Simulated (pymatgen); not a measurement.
# X-ray and neutron powder patterns of AlBiO₃

AlBiO₃ (space group Pm3̄m, No. 221), a = 3.787 Å (computed by DFT). Both patterns were computed from this one structure by kinematic theory, for X-rays of 0.9449 Å and neutrons of 1.1545 Å (nuclear scattering alone). The axis d doesn’t depend on the wavelength, so lines of the same planes stand at the same place.

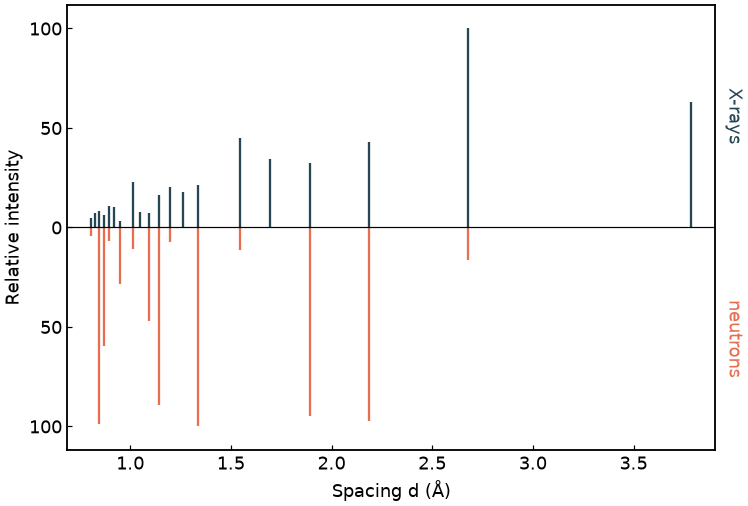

In the range that both cover, (110) (d = 2.678 Å) is the strongest line with X-rays and (220) (d = 1.339 Å) with neutrons. (420) goes from 8 % with X-rays to 99 % with neutrons. (110) goes from 100 % with X-rays to 16 % with neutrons. X-rays scatter from electrons, so Bi with 83 of them outweighs O with 8, and the atoms' scattering falls off towards small d. Neutrons scatter from nuclei, without such a fall-off, and with scattering lengths that have nothing to do with the number of electrons: 8.5 fm for Bi, 3.4 fm for Al and 5.8 fm for O. Both patterns are scaled to their strongest line in the range shown; lines under about 2 % are missing. The run says nothing on whether this crystal structure is the stable one.

Wall times of the underlying runs (pymatgen, AlBiO3), all on 1 thread of Arm Neoverse V1, shared host:

| run | wall time |
| --- | --- |
| X-ray powder pattern | 1.6 s |
| neutron powder pattern | 1.6 s |
